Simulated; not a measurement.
# Energy along a hop: V_S in MgSc₂S₄

An S vacancy in MgSc₂S₄ (Fd3̄m), in a supercell of 112 atoms with charge +2. A path for an S atom between two relaxed sites was found by the nudged elastic band method with three images, the highest of which climbs to the saddle (PBEsol). Points are images; the line only guides the eye.

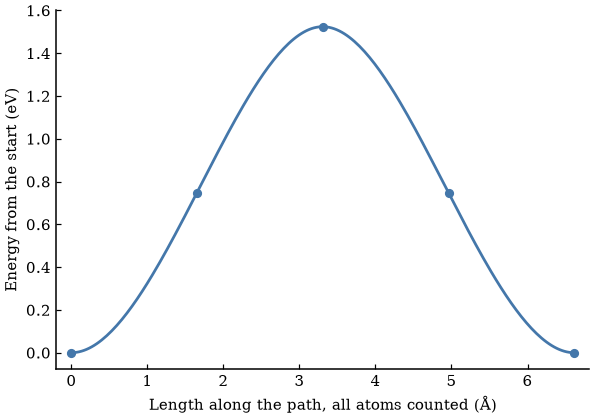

The barrier is 1.52 eV, the same both ways to within 0.01 eV. At the highest image the moving S atom is 2.38 Å from its nearest neighbour, a Sc atom, against 2.48 Å from a Mg atom at the start. With an assumed attempt frequency of 10¹³ per second, that means about 1.6 hops per second at 600 K. Charged cells stand in a uniform background. Whether MgSc₂S₄ takes this structure at room conditions isn't tested here.

Unless a measurement is named, the values are calculated.

Run time: 35 s on 1 × NVIDIA GB200 (shared by up to 2 runs) with 32 threads of Arm Neoverse V2, shared host (nudged elastic band, PBEsol, Mg16Sc32S63, 111 atoms, charge +2, k-mesh 1×1×1, cutoff 420 eV).
